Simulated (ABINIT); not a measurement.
# ZrSiS (P4/nmm): zone-centre phonons, part 2 of 2

Which modes does ZrSiS (P4/nmm) have at the zone centre?

ABINIT 10.8.3; DFT LDA, scalar-relativistic, plane waves, PseudoDojo norm-conserving pseudopotentials.

So far. Step 4 (Self-consistent run for the response): The cell stands at -0.25 GPa: the relaxation ran with a smoothed and higher cutoff and on another k mesh. Step 5 (Linear response at Γ): The acoustic modes at Γ come out as far as 6.5 cm⁻¹ from zero, where they should vanish, a small numerical error. The relaxed cell has a = 3.501, c = 7.959 Å (conventional setting).

## Step 6: Modes with the sum rule

anaddb reads the merged derivatives and imposes the acoustic sum rule.

File anaddb.abi:

```
ddb_filepath "gamma_DDB"
output_file "anaddb.abo"
outdata_prefix "anaddb"
asr 1
chneut 1
enunit 2
eivec 1
nph1l 1
qph1l 0.0 0.0 0.0 1.0
```

File mrgddb.in:

```
gamma_DDB
merged
2
dfpt_gammao_DDB
gso_DDB
```

Command:

```
mrgddb < mrgddb.in > mrgddb.log
OMP_NUM_THREADS=1 anaddb anaddb.abi > anaddb.log
```

anaddb.abo, the main output file:

```text
[banners, grids, parts of the stress and lines that vanish by symmetry left out]
-outvars_anaddb: echo values of input variables ----------------------

 Miscellaneous information :
      enunit         2
       eivec         1
         asr         1
 First list of wavevector (reduced coord.) :
       nph1l         1
       qph1l
                     0.00000000E+00  0.00000000E+00  0.00000000E+00    1.000E+00

================================================================================

 read the DDB information and perform some checks

  ==== Info on the Cryst% object ====
 Real(R)+Recip(G) space primitive vectors, cartesian coordinates (Bohr,Bohr^-1):
 R(1)=  6.6156424  0.0000000  0.0000000  G(1)=  0.1511569  0.0000000  0.0000000
 R(2)=  0.0000000  6.6156424  0.0000000  G(2)=  0.0000000  0.1511569  0.0000000
 R(3)=  0.0000000  0.0000000 15.0400592  G(3)=  0.0000000  0.0000000  0.0664891
 Unit cell volume ucvol=  6.5825412E+02 bohr^3
 Angles (23,13,12)=  9.00000000E+01  9.00000000E+01  9.00000000E+01 degrees
 Time-reversal symmetry is present
 Reduced atomic positions [iatom, xred, symbol]:
    1)    0.0000000  0.5000000  0.2713984  Zr
    2)    0.5000000  0.0000000  0.7286016  Zr
    3)    0.0000000  0.0000000  0.0000000  Si
    4)    0.5000000  0.5000000  0.0000000  Si
    5)    0.0000000  0.5000000  0.6203843   S
    6)    0.5000000  0.0000000  0.3796157   S

 DDB file with 3 blocks has been read.

================================================================================

 Treat the first list of vectors

  Phonon wavevector (reduced coordinates) :  0.00000  0.00000  0.00000
 Phonon energies in Hartree :
  -2.817940E-08 -2.788585E-08  0.000000E+00  6.181503E-04  6.181503E-04
   9.043737E-04  9.043737E-04  9.694977E-04  1.293110E-03  1.344583E-03
   1.344583E-03  1.347065E-03  1.401996E-03  1.497438E-03  1.497438E-03
   1.586515E-03  1.646348E-03  1.646348E-03
 Phonon energies in meV     :
- -7.668004E-04 -7.588127E-04  0.000000E+00  1.682073E+01  1.682073E+01
-  2.460926E+01  2.460926E+01  2.638138E+01  3.518731E+01  3.658798E+01
-  3.658798E+01  3.665552E+01  3.815026E+01  4.074736E+01  4.074736E+01
-  4.317126E+01  4.479940E+01  4.479940E+01
 Phonon frequencies in cm-1    :
- -6.184663E-03 -6.120237E-03  0.000000E+00  1.356683E+02  1.356683E+02
-  1.984871E+02  1.984871E+02  2.127802E+02  2.838048E+02  2.951020E+02
-  2.951020E+02  2.956467E+02  3.077026E+02  3.286497E+02  3.286497E+02
-  3.481997E+02  3.613316E+02  3.613316E+02
 Phonon frequencies in Thz     :
- -1.854115E-04 -1.834801E-04  0.000000E+00  4.067234E+00  4.067234E+00
-  5.950493E+00  5.950493E+00  6.378989E+00  8.508253E+00  8.846934E+00
-  8.846934E+00  8.863264E+00  9.224692E+00  9.852669E+00  9.852669E+00
-  1.043876E+01  1.083245E+01  1.083245E+01
 Phonon energies in Kelvin  :
- -8.898349E-03 -8.805655E-03  0.000000E+00  1.951964E+02  1.951964E+02
-  2.855786E+02  2.855786E+02  3.061432E+02  4.083317E+02  4.245859E+02
-  4.245859E+02  4.253696E+02  4.427154E+02  4.728535E+02  4.728535E+02
-  5.009817E+02  5.198755E+02  5.198755E+02

 Eigendisplacements
 (will be given, for each mode : in cartesian coordinates
   for each atom the real part of the displacement vector,
   then the imaginary part of the displacement vector - absolute values smaller than 1.0d-7 are set to zero)
  Mode number    1   Energy   -2.817940E-08
 Attention : low frequency mode.
   (Could be unstable or acoustic mode)
-  1  0.00000000E+00  1.34611543E-03  0.00000000E+00
-     0.00000000E+00  0.00000000E+00  0.00000000E+00
-  2  0.00000000E+00  1.34611543E-03  0.00000000E+00
-     0.00000000E+00  0.00000000E+00  0.00000000E+00
-  3  0.00000000E+00  1.34611373E-03  0.00000000E+00
-     0.00000000E+00  0.00000000E+00  0.00000000E+00
-  4  0.00000000E+00  1.34611373E-03  0.00000000E+00
-     0.00000000E+00  0.00000000E+00  0.00000000E+00
-  5  0.00000000E+00  1.34604162E-03  0.00000000E+00
-     0.00000000E+00  0.00000000E+00  0.00000000E+00
-  6  0.00000000E+00  1.34604162E-03  0.00000000E+00
-     0.00000000E+00  0.00000000E+00  0.00000000E+00
  Mode number    2   Energy   -2.788585E-08
 Attention : low frequency mode.
   (Could be unstable or acoustic mode)
-  1  1.34611543E-03  0.00000000E+00  0.00000000E+00
-     0.00000000E+00  0.00000000E+00  0.00000000E+00
-  2  1.34611543E-03  0.00000000E+00  0.00000000E+00
-     0.00000000E+00  0.00000000E+00  0.00000000E+00
-  3  1.34611373E-03  0.00000000E+00  0.00000000E+00
-     0.00000000E+00  0.00000000E+00  0.00000000E+00
-  4  1.34611373E-03  0.00000000E+00  0.00000000E+00
-     0.00000000E+00  0.00000000E+00  0.00000000E+00
-  5  1.34604162E-03  0.00000000E+00  0.00000000E+00
-     0.00000000E+00  0.00000000E+00  0.00000000E+00
-  6  1.34604162E-03  0.00000000E+00  0.00000000E+00
-     0.00000000E+00  0.00000000E+00  0.00000000E+00
  Mode number    3   Energy    0.000000E+00
 Attention : low frequency mode.
   (Could be unstable or acoustic mode)
-  1  0.00000000E+00  0.00000000E+00 -1.34609845E-03
-     0.00000000E+00  0.00000000E+00  0.00000000E+00
-  2  0.00000000E+00  0.00000000E+00 -1.34609845E-03
-     0.00000000E+00  0.00000000E+00  0.00000000E+00
-  3  0.00000000E+00  0.00000000E+00 -1.34610371E-03
-     0.00000000E+00  0.00000000E+00  0.00000000E+00
-  4  0.00000000E+00  0.00000000E+00 -1.34610371E-03
-     0.00000000E+00  0.00000000E+00  0.00000000E+00
-  5  0.00000000E+00  0.00000000E+00 -1.34609868E-03
-     0.00000000E+00  0.00000000E+00  0.00000000E+00
-  6  0.00000000E+00  0.00000000E+00 -1.34609868E-03
-     0.00000000E+00  0.00000000E+00  0.00000000E+00
  Mode number    4   Energy    6.181503E-04
-  1  0.00000000E+00 -1.57548366E-03  0.00000000E+00
-     0.00000000E+00  0.00000000E+00  0.00000000E+00
-  2  0.00000000E+00  1.57548366E-03  0.00000000E+00
-     0.00000000E+00  0.00000000E+00  0.00000000E+00
-  3  0.00000000E+00 -2.71748449E-04  0.00000000E+00
-     0.00000000E+00  0.00000000E+00  0.00000000E+00
-  4  0.00000000E+00  2.71748449E-04  0.00000000E+00
-     0.00000000E+00  0.00000000E+00  0.00000000E+00
-  5  0.00000000E+00  1.19491298E-03  0.00000000E+00
-     0.00000000E+00  0.00000000E+00  0.00000000E+00
-  6  0.00000000E+00 -1.19491298E-03  0.00000000E+00
-     0.00000000E+00  0.00000000E+00  0.00000000E+00
[...]
-  1  1.57548366E-03  0.00000000E+00  0.00000000E+00
-     0.00000000E+00  0.00000000E+00  0.00000000E+00
-  2 -1.57548366E-03  0.00000000E+00  0.00000000E+00
-     0.00000000E+00  0.00000000E+00  0.00000000E+00
-  3 -2.71748449E-04  0.00000000E+00  0.00000000E+00
-     0.00000000E+00  0.00000000E+00  0.00000000E+00
-  4  2.71748449E-04  0.00000000E+00  0.00000000E+00
-     0.00000000E+00  0.00000000E+00  0.00000000E+00
-  5 -1.19491298E-03  0.00000000E+00  0.00000000E+00
-     0.00000000E+00  0.00000000E+00  0.00000000E+00
-  6  1.19491298E-03  0.00000000E+00  0.00000000E+00
-     0.00000000E+00  0.00000000E+00  0.00000000E+00
[...]
-  1  0.00000000E+00 -4.47026726E-04  0.00000000E+00
-     0.00000000E+00  0.00000000E+00  0.00000000E+00
-  2  0.00000000E+00 -4.47026726E-04  0.00000000E+00
-     0.00000000E+00  0.00000000E+00  0.00000000E+00
-  3  0.00000000E+00  2.76011316E-03  0.00000000E+00
-     0.00000000E+00  0.00000000E+00  0.00000000E+00
-  4  0.00000000E+00  2.76011316E-03  0.00000000E+00
-     0.00000000E+00  0.00000000E+00  0.00000000E+00
-  5  0.00000000E+00 -1.14580893E-03  0.00000000E+00
-     0.00000000E+00  0.00000000E+00  0.00000000E+00
-  6  0.00000000E+00 -1.14580893E-03  0.00000000E+00
-     0.00000000E+00  0.00000000E+00  0.00000000E+00
[...]
-  1  4.47026726E-04  0.00000000E+00  0.00000000E+00
-     0.00000000E+00  0.00000000E+00  0.00000000E+00
-  2  4.47026726E-04  0.00000000E+00  0.00000000E+00
-     0.00000000E+00  0.00000000E+00  0.00000000E+00
-  3 -2.76011316E-03  0.00000000E+00  0.00000000E+00
-     0.00000000E+00  0.00000000E+00  0.00000000E+00
-  4 -2.76011316E-03  0.00000000E+00  0.00000000E+00
-     0.00000000E+00  0.00000000E+00  0.00000000E+00
-  5  1.14580893E-03  0.00000000E+00  0.00000000E+00
-     0.00000000E+00  0.00000000E+00  0.00000000E+00
-  6  1.14580893E-03  0.00000000E+00  0.00000000E+00
-     0.00000000E+00  0.00000000E+00  0.00000000E+00
[...]
;  1  0.00000000E+00  0.00000000E+00  1.60738956E-03
;     0.00000000E+00  0.00000000E+00  0.00000000E+00
;  2  0.00000000E+00  0.00000000E+00 -1.60738956E-03
;     0.00000000E+00  0.00000000E+00  0.00000000E+00
;  3  0.00000000E+00  0.00000000E+00  0.00000000E+00
;     0.00000000E+00  0.00000000E+00  0.00000000E+00
;  4  0.00000000E+00  0.00000000E+00  0.00000000E+00
;     0.00000000E+00  0.00000000E+00  0.00000000E+00
[...]
-  1  0.00000000E+00 -9.97453956E-04  0.00000000E+00
-     0.00000000E+00  0.00000000E+00  0.00000000E+00
-  2  0.00000000E+00 -9.97453956E-04  0.00000000E+00
-     0.00000000E+00  0.00000000E+00  0.00000000E+00
-  3  0.00000000E+00  5.79655938E-04  0.00000000E+00
-     0.00000000E+00  0.00000000E+00  0.00000000E+00
-  4  0.00000000E+00  5.79655938E-04  0.00000000E+00
-     0.00000000E+00  0.00000000E+00  0.00000000E+00
-  5  0.00000000E+00  2.33006706E-03  0.00000000E+00
-     0.00000000E+00  0.00000000E+00  0.00000000E+00
-  6  0.00000000E+00  2.33006706E-03  0.00000000E+00
-     0.00000000E+00  0.00000000E+00  0.00000000E+00
[...]
-  1  9.97453956E-04  0.00000000E+00  0.00000000E+00
-     0.00000000E+00  0.00000000E+00  0.00000000E+00
-  2  9.97453956E-04  0.00000000E+00  0.00000000E+00
-     0.00000000E+00  0.00000000E+00  0.00000000E+00
-  3 -5.79655938E-04  0.00000000E+00  0.00000000E+00
-     0.00000000E+00  0.00000000E+00  0.00000000E+00
-  4 -5.79655938E-04  0.00000000E+00  0.00000000E+00
-     0.00000000E+00  0.00000000E+00  0.00000000E+00
-  5 -2.33006706E-03  0.00000000E+00  0.00000000E+00
-     0.00000000E+00  0.00000000E+00  0.00000000E+00
-  6 -2.33006706E-03  0.00000000E+00  0.00000000E+00
-     0.00000000E+00  0.00000000E+00  0.00000000E+00
[...]
-  1  0.00000000E+00  6.27132285E-04  0.00000000E+00
-     0.00000000E+00  0.00000000E+00  0.00000000E+00
-  2  0.00000000E+00 -6.27132285E-04  0.00000000E+00
-     0.00000000E+00  0.00000000E+00  0.00000000E+00
-  3  0.00000000E+00  1.01754162E-03  0.00000000E+00
-     0.00000000E+00  0.00000000E+00  0.00000000E+00
-  4  0.00000000E+00 -1.01754162E-03  0.00000000E+00
-     0.00000000E+00  0.00000000E+00  0.00000000E+00
-  5  0.00000000E+00  2.55502989E-03  0.00000000E+00
-     0.00000000E+00  0.00000000E+00  0.00000000E+00
-  6  0.00000000E+00 -2.55502989E-03  0.00000000E+00
-     0.00000000E+00  0.00000000E+00  0.00000000E+00
[...]
-  1  6.27132285E-04  0.00000000E+00  0.00000000E+00
-     0.00000000E+00  0.00000000E+00  0.00000000E+00
-  2 -6.27132285E-04  0.00000000E+00  0.00000000E+00
-     0.00000000E+00  0.00000000E+00  0.00000000E+00
-  3 -1.01754162E-03  0.00000000E+00  0.00000000E+00
-     0.00000000E+00  0.00000000E+00  0.00000000E+00
-  4  1.01754162E-03  0.00000000E+00  0.00000000E+00
-     0.00000000E+00  0.00000000E+00  0.00000000E+00
-  5  2.55502989E-03  0.00000000E+00  0.00000000E+00
-     0.00000000E+00  0.00000000E+00  0.00000000E+00
-  6 -2.55502989E-03  0.00000000E+00  0.00000000E+00
-     0.00000000E+00  0.00000000E+00  0.00000000E+00
[...]
;  5  0.00000000E+00  0.00000000E+00 -2.39187988E-04
;     0.00000000E+00  0.00000000E+00  0.00000000E+00
;  6  0.00000000E+00  0.00000000E+00 -2.39187988E-04
;     0.00000000E+00  0.00000000E+00  0.00000000E+00
  Mode number   17   Energy    1.646348E-03
-  1  0.00000000E+00  3.62395337E-04  0.00000000E+00
-     0.00000000E+00  0.00000000E+00  0.00000000E+00
-  2  0.00000000E+00 -3.62395337E-04  0.00000000E+00
-     0.00000000E+00  0.00000000E+00  0.00000000E+00
-  3  1.40799718E-07 -2.94227968E-03  0.00000000E+00
-     0.00000000E+00  0.00000000E+00  0.00000000E+00
-  4 -1.40799718E-07  2.94227968E-03  0.00000000E+00
-     0.00000000E+00  0.00000000E+00  0.00000000E+00
-  5  0.00000000E+00  7.73255348E-04  0.00000000E+00
-     0.00000000E+00  0.00000000E+00  0.00000000E+00
-  6  0.00000000E+00 -7.73255348E-04  0.00000000E+00
-     0.00000000E+00  0.00000000E+00  0.00000000E+00
  Mode number   18   Energy    1.646348E-03
-  1  3.62395337E-04  0.00000000E+00  0.00000000E+00
-     0.00000000E+00  0.00000000E+00  0.00000000E+00
-  2 -3.62395337E-04  0.00000000E+00  0.00000000E+00
-     0.00000000E+00  0.00000000E+00  0.00000000E+00
-  3  2.94227968E-03  1.40799718E-07  0.00000000E+00
-     0.00000000E+00  0.00000000E+00  0.00000000E+00
-  4 -2.94227968E-03 -1.40799718E-07  0.00000000E+00
-     0.00000000E+00  0.00000000E+00  0.00000000E+00
-  5  7.73255348E-04  0.00000000E+00  0.00000000E+00
-     0.00000000E+00  0.00000000E+00  0.00000000E+00
-  6 -7.73255348E-04  0.00000000E+00  0.00000000E+00
-     0.00000000E+00  0.00000000E+00  0.00000000E+00

 Analysis of degeneracies and characters (maximum tolerance=1.00E-06 a.u.)
 For each vibration mode, or group of modes if degenerate,
 the characters are given for each symmetry operation (see the list in the log file).
 Symmetry characters of vibration mode #   1
       degenerate with vibration modes #   2 to    3
  3.0 -3.0 -1.0  1.0 -1.0  1.0 -1.0  1.0  1.0 -1.0 -1.0  1.0  1.0 -1.0 -1.0  1.0
 Symmetry characters of vibration mode #   4
        degenerate with vibration mode #   5
  2.0  2.0 -0.0  0.0 -2.0 -2.0  0.0  0.0 -0.0 -0.0  0.0  0.0  0.0  0.0 -0.0 -0.0
 Symmetry characters of vibration mode #   6
        degenerate with vibration mode #   7
  2.0 -2.0  0.0  0.0 -2.0  2.0 -0.0  0.0  0.0 -0.0 -0.0  0.0 -0.0  0.0  0.0 -0.0
 Symmetry characters of vibration mode #   8
  1.0  1.0  1.0  1.0  1.0  1.0  1.0  1.0  1.0  1.0  1.0  1.0  1.0  1.0  1.0  1.0
[...]
degenerate with vibration mode #  11
[...]
degenerate with vibration mode #  15
[...]
Symmetry characters of vibration mode #  16
  1.0 -1.0 -1.0  1.0  1.0 -1.0 -1.0  1.0  1.0 -1.0 -1.0  1.0  1.0 -1.0 -1.0  1.0
 Symmetry characters of vibration mode #  17
        degenerate with vibration mode #  18
  2.0  2.0  0.0  0.0 -2.0 -2.0 -0.0 -0.0 -0.0 -0.0 -0.0 -0.0  0.0  0.0  0.0  0.0
-
```

It took 0.5 s on 1 thread of Arm Neoverse V2, shared host.

Numbers from this step:

- lowest optical zone-centre mode: 135.7 cm⁻¹

No LO-TO term; unit eigenvectors of the mass-weighted matrix, from anaddb's displacements. Modes at Γ, with each element's share of the kinetic energy:

| mode | frequency (cm⁻¹) | Zr % | Si % | S % |
| --- | --- | --- | --- | --- |
| 1 | 0.0 | 60 | 19 | 21 |
| 2 | 0.0 | 60 | 19 | 21 |
| 3 | 0.0 | 60 | 19 | 21 |
| 4 | 135.7 | 83 | 1 | 17 |
| 5 | 135.7 | 83 | 1 | 17 |
| 6 | 198.5 | 7 | 78 | 15 |
| 7 | 198.5 | 7 | 78 | 15 |
| 8 | 212.8 | 86 | 0 | 14 |
| 9 | 283.8 | 13 | 9 | 78 |
| 10 | 295.1 | 33 | 3 | 63 |
| 11 | 295.1 | 33 | 3 | 63 |
| 12 | 295.6 | 14 | 0 | 86 |
| 13 | 307.7 | 0 | 100 | 0 |
| 14 | 328.6 | 13 | 11 | 76 |
| 15 | 328.6 | 13 | 11 | 76 |
| 16 | 348.2 | 27 | 72 | 1 |
| 17 | 361.3 | 4 | 89 | 7 |
| 18 | 361.3 | 4 | 89 | 7 |

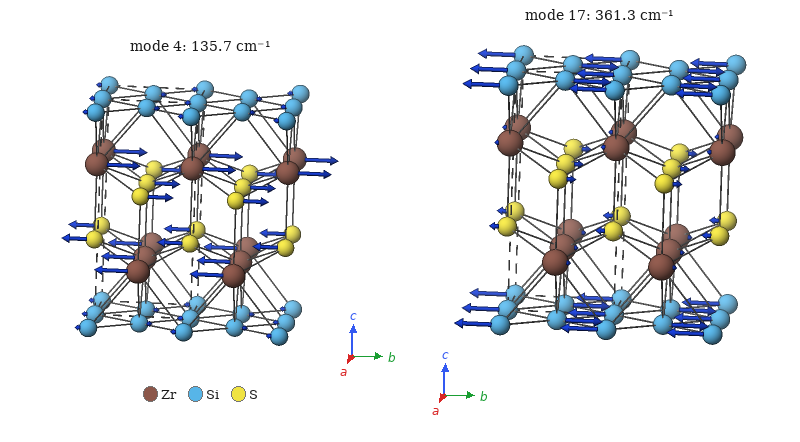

Displacement patterns of modes 4 and 17 at Γ; arrows are exaggerated. 2×2×1 cells are drawn. Some periodic images of atoms are drawn too.

The rule moves no optical mode by more than 0.3 cm⁻¹.

## Step 7: Results

| Property | Result |
| --- | --- |
| space group after relaxation | P4/nmm |
| volume per atom | 16.3 Å³ |
| highest optical zone-centre mode (no LO-TO term) | 361.3 cm⁻¹ |
| lowest optical zone-centre mode | 135.7 cm⁻¹ |
| imaginary optical modes at the zone centre (no q mesh in this session) | none |

At the LDA level the optical modes of ZrSiS (P4/nmm) at the zone centre run from 136 to 361 cm⁻¹. These are harmonic frequencies at zero temperature: anharmonic shifts and linewidths and thermal expansion are left out. In a metal the frequencies hang on the k mesh and the smearing, most of all near Kohn anomalies.

[Host names and launcher messages were left out of these logs when they were recorded.]

[Logs are printed without paths, hosts, clocks, repeated set-up lines and the standing remarks that a program may print on its own settings, such as how far it seeks lower states.]

[Hosts, paths, dates, database ids (printed as entryN), source tags and the programs' standing remarks are cut or masked in the printed files.]
